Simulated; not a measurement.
# LiF (Fm-3m): Al_Li, q = 0, part 2 of 2

Wanted: the geometry of Al_Li at charge 0 in LiF (Fm-3m), and the states that it brings. We take a cell of 54 host atoms with 1 Li taken out and 1 Al put in.

Plane-wave PAW DFT, PBEsol; relaxation and single points of a defect supercell.

So far: Starting point; Geometry, PBEsol.

## 3. Levels and charges at this geometry

Level of this step: plane-wave PAW DFT, PBEsol; single point of a neutral defect supercell on the structure relaxed with PBEsol; PAW set soft_1.

The relaxed structure is kept and the sampling changed to a 2×2×2 shifted mesh. This run also reports how far each state near the gap is spread.

The sampling is now a 2×2×2 shifted mesh.

Input file q0.point/input.yaml:

```yaml
crystal:
  checkpoint: "../q0.relax.run"
  host: checkpoint
basis:
  ecutwfc: 420
  xc_grid: 2
hamiltonian:
  xc: pbesol
  pseudopotentials: { kind: paw, paw: { folder: soft_1 }, xc_functional: pbe }
kpoints:
  mp_grid: { grid: [2, 2, 2], shift: [0.5, 0.5, 0.5] }
scf:
  occupations: { method: fermi_dirac, width: 0.01 }
  max_iter: 60
output:
  forces: true
  eigenvalues: true
  charged_corrections:
    epsilon: 2.09
    static_epsilon: 9.46
    defect_position: [0.666667, 0.666667, 0.333333]
  eigenstates: { localisation: true }
  populations: true
  band_densities: [{ bands: [v1, v1] }, { bands: [c1, c1] }]
  write_density: true
  write_potential: true
  volumetric_format: npy
checkpoint:
  read: "../q0.relax.run"
  write: "../q0.point.run"
  compress: false
  write_wavefunctions: false
  write_every: 100000
```

Run with:

```
dft run input.yaml --threads 4 --pin off --max-ram 7536MiB --backend cpu --events-out ev --progress --plain --runs-dir out
```

Numbers of over 12 decimals in the logs are rounded to 6 here.

The program printed:

```text
[...]
crystal.checkpoint: the structure is that of <dir>, a `relax` run, at its step 18: its result, under pbesol at a charge of 0 e; 54 atoms read, 0 with a starting moment; crystal.structure_sha256 for this input is
[...]
Crystal: 54 atoms, lattice volume = 434.138 Å³
Basis set: ecut = 420 eV, 8441 PW (Γ), exchange–correlation on 120×120×120 points (8 copies of the dense FFT grid, shifted against one another)
Bands: 189, of which v1, the nominal top of the filled ones, is band 135 counted from 1 (134 counted from 0)
Symmetry: 1 space group operations
[...]
k-points: 4 of 8 (time reversal used)
[...]
Stability of the state it starts from, as read at its close in the unpolarized treatment: not read negative (Ritz values of 1 − χ₀K, real part plus size of imaginary part, from 1.1 to 1.3, by its mixing steps under no symmetry)
[...]
iter 1 solved again at ethr=9.76e-7 eV; its pass at ethr=3.10e-3 eV (dr2=2.64e-3 eV) is discarded
[...]
SCF iter   6: F=-27492.842305 eV  HF=-27492.842305 eV  |F-HF|=1.50e-9  |Δ(HF+E_count)|=   2.53e-7  Δρ=2.44e-6  dr2=2.13e-8  ethr=3.70e-11  ⟨swp⟩=15.0  Hψ=5626  notcnv=0
SCF 1 converged in 6 iterations: F = -27492.842305 eV  dr2 = 2.13e-8
[...]
SCF converged after 6 iterations
Free energy (F): -27492.842305 eV
[...]
Internal energy: -27492.842305 eV  (E = F + TS)
E sigma→0 (E₀):  -27492.842305 eV
Fermi energy:    8.668640 eV
[...]
--- Forces (eV/Å), atoms counted from 1 ---
  atom   1  Li    -0.00122046    -0.00070465    -0.01016523
  atom   2  F      0.01002088     0.00964262     0.00273567
  [... 25 atoms left out ...]
  atom  28  F     -0.00237510     0.00045309    -0.06232694
  [... 3 atoms left out ...]
  atom  32  F      0.00148599    -0.06610369     0.00158556
  atom  33  Li     0.00235648     0.00687872     0.00244354
  atom  34  F      0.05491023     0.00169225    -0.00004638
  [... 2 atoms left out ...]
  atom  37  Li     0.00029212     0.01558949    -0.01650881
  [... 6 atoms left out ...]
  atom  44  F     -0.06411789     0.00168129    -0.00042801
  [... 1 atom left out ...]
  atom  46  F      0.00194443     0.06665033     0.00286743
  [... 2 atoms left out ...]
  atom  49  Li     0.00143106     0.00585979     0.00204375
  atom  50  F     -0.00094575     0.00165630     0.05638123
  atom  51  Al     0.00498695    -0.01175200     0.00110453
  [... 3 atoms left out ...]
  max |Σ_I F_I| component: 1.16e-5 eV/Å
--- Band table (eV) ---
[...]
[... further k-points left out ...]
--- Löwdin populations: 54 sites ---
  site symbol       q [e]
     0     Li      2.2207
     1      F      7.7213
  [... 25 atoms left out ...]
    27      F      7.6490
  [... 3 atoms left out ...]
    31      F      7.6726
    32     Li      2.2326
    33      F      7.6336
  [... 2 atoms left out ...]
    36     Li      2.2317
  [... 6 atoms left out ...]
    43      F      7.6531
  [... 1 atom left out ...]
    45      F      7.6135
  [... 2 atoms left out ...]
    48     Li      2.2329
    49      F      7.6377
    50     Al      2.6005
  [... 3 atoms left out ...]
  spilling = 0.005889 (of n_electrons = 270.000000)
--- Band densities, each state counted as filled ---
  window                                       electrons  max residual (eV)  cut levels
  bands: [v1, v1]                               2.000000             2.4e-9           0
  bands: [c1, c1]                               2.000000             1.7e-4           0
```

Wall time 25 s (4 threads of Arm Neoverse V1, shared host); peak memory 1.7 GiB.

Under PBEsol at a 2×2×2 shifted mesh the largest force component on this structure is 0.07 eV/Å.

States next to the filling edge at the first k-point, on the run's own zero (eigenstates.tsv). The participation number counts the atoms that a state is spread over, of 54; bands count from 0.

| spin | band | energy (eV) | occupation | participation | largest share on | share |
| --- | --- | --- | --- | --- | --- | --- |
| both | 129 | 1.111 | 2.00 | 23.3 | F44 | 0.06 |
| both | 130 | 1.126 | 2.00 | 20.3 | F12 | 0.10 |
| both | 131 | 1.135 | 2.00 | 19.1 | F14 | 0.11 |
| both | 132 | 1.263 | 2.00 | 11.6 | F32 | 0.20 |
| both | 133 | 1.272 | 2.00 | 10.4 | F2 | 0.19 |
| both | 134 | 6.902 | 2.00 | 5.0 | Al51 | 0.41 |
| both | 135 | 10.356 | 0.00 | 13.7 | Al51 | 0.22 |
| both | 136 | 10.499 | 0.00 | 9.9 | Al51 | 0.27 |
| both | 137 | 10.515 | 0.00 | 10.1 | Al51 | 0.26 |
| both | 138 | 11.049 | 0.00 | 46.0 | F6 | 0.05 |
| both | 139 | 11.859 | 0.00 | 46.5 | F26 | 0.04 |

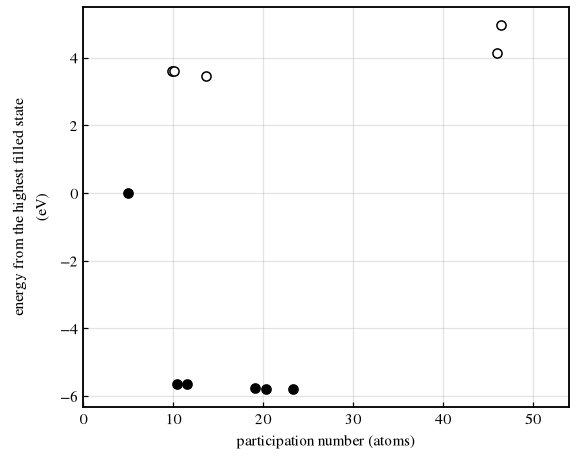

States next to the filling edge at the first k-point: energy against spread. Filled marks are occupied, open marks empty.

Under PBEsol at the first k-point of a 2×2×2 shifted mesh, the highest filled state is spread over 5 of 54 atoms, and the lowest empty one, 3.45 eV above it, is spread over 14 of 54 atoms.

Löwdin populations of the atoms near the centre, and their excess over far atoms of the same element, which can also hold differences between inequivalent host sites (the log counts sites from 0):

| atom | distance from the centre (Å) | electrons | excess |
| --- | --- | --- | --- |
| Al51 | 0.05 | 2.601 | - |
| F46 | 2.11 | 7.614 | -0.106 |
| F34 | 2.19 | 7.634 | -0.086 |
| F50 | 2.20 | 7.638 | -0.082 |
| F28 | 2.24 | 7.649 | -0.071 |
| F44 | 2.25 | 7.653 | -0.067 |
| F32 | 2.33 | 7.673 | -0.047 |
| Li49 | 2.84 | 2.233 | 0.013 |

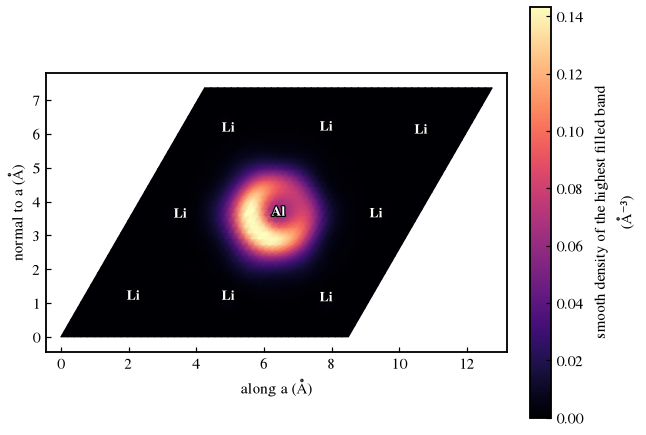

Smooth density of the highest filled band in the ac plane at fractional y = 0.667, through the centre, with atoms of Li and Al within 0.45 Å of it.

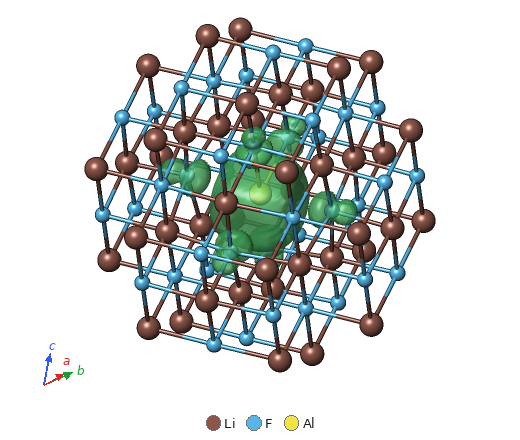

Surface of smooth density of the highest filled band = 0.034 Å⁻³, which holds about 70 % of the integral of its size. Atoms within 5.5 Å of the centre are drawn.

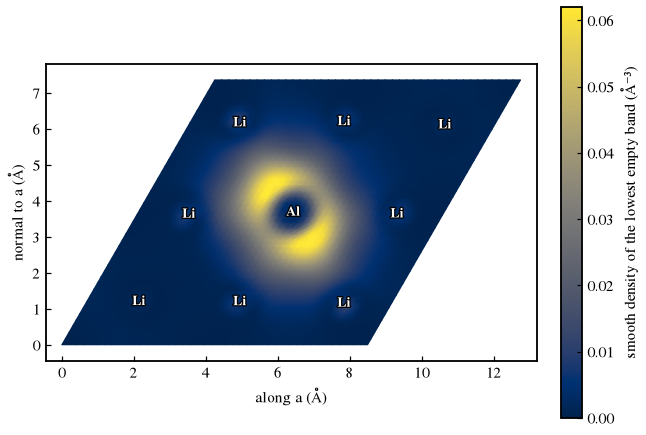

Smooth density of the lowest empty band in the ac plane at fractional y = 0.667, through the centre, with atoms of Li and Al within 0.45 Å of it.

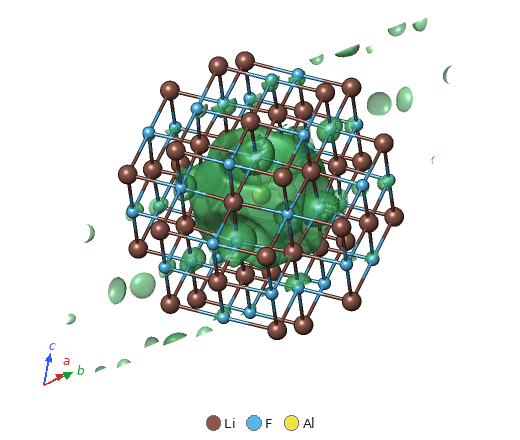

Surface of smooth density of the lowest empty band = 0.0065 Å⁻³, which holds about 70 % of the integral of its size. Atoms within 5.5 Å of the centre are drawn.

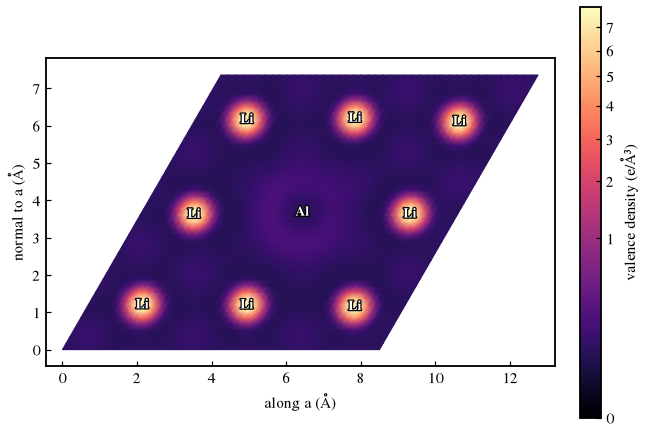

Valence density in the ac plane at fractional y = 0.667, through the centre, with atoms of Li and Al within 0.45 Å of it. It is the smooth field of the valence electrons, not physical close to the nuclei. The colour scale is stretched toward low values.

From the caveats of place-levels on the PBEsol run of this state at a 2×2×2 shifted mesh, each cut to its opening words:

- charge 0: its alignment with the host at atomic sites is doubtful: the cell is too small to show whether the defect's potential has decayed: take a larger one

## 4. Outcome

```
charge                                                                 : 0
total moment                                                           : none, the run has no spin polarisation
energy gained in the first finished relaxation of this state as set up : 1.63 eV, from the randomly displaced start
largest displacement from the ideal sites                              : 0.32 Å
neighbours of Al51                                                     : F 2.07, F 2.17, F 2.19, F 2.25, F 2.27, F 2.37 Å
move of Al51 off its site                                              : 0.05 Å
highest filled state at the first k-point                              : spread over 5 of 54 atoms
lowest empty state at the first k-point                                : 3.45 eV above it, spread over 14 of 54 atoms
```

**Reading.** At charge 0 the cell relaxes by 1.63 eV from its start (a figure that depends in part on that start) in its first finished relaxation; after the last one (PBEsol) atoms stand up to 0.32 Å from the ideal sites; at the first k-point the highest filled state is spread over 5 of 54 atoms and the lowest empty one lies 3.45 eV above it. place-levels (PBEsol) holds charge 0 at 0 μB, and puts (+1/0) at 6.28 eV (no change of the lowest state) and (0/−1) at 8.61 eV above the valence top, with a gap of 9.06 eV. The energy fell by 1.632 eV from the randomly displaced start; against the sites as typed, F32 ends farthest off, by 0.32 Å, once the mean shift is taken out. Keep in mind: the images are only 8.5 Å apart; PBEsol makes the gap too small and tends to spread out bound carriers.

[Logs are printed without paths, hosts, clocks, repeated set-up lines and the standing remarks that a program may print on its own settings, such as how far it seeks lower states.]

[Hosts, paths, dates, database ids (printed as entryN), source tags and the programs' standing remarks are cut or masked in the printed files.]

[A defect's name tells the site on which it was built; relaxed atoms can leave that site.]

[For some hosts the program warned that the k-mesh of the response run may be too coarse for force constants and the static dielectric constant; such warnings are not shown here.]
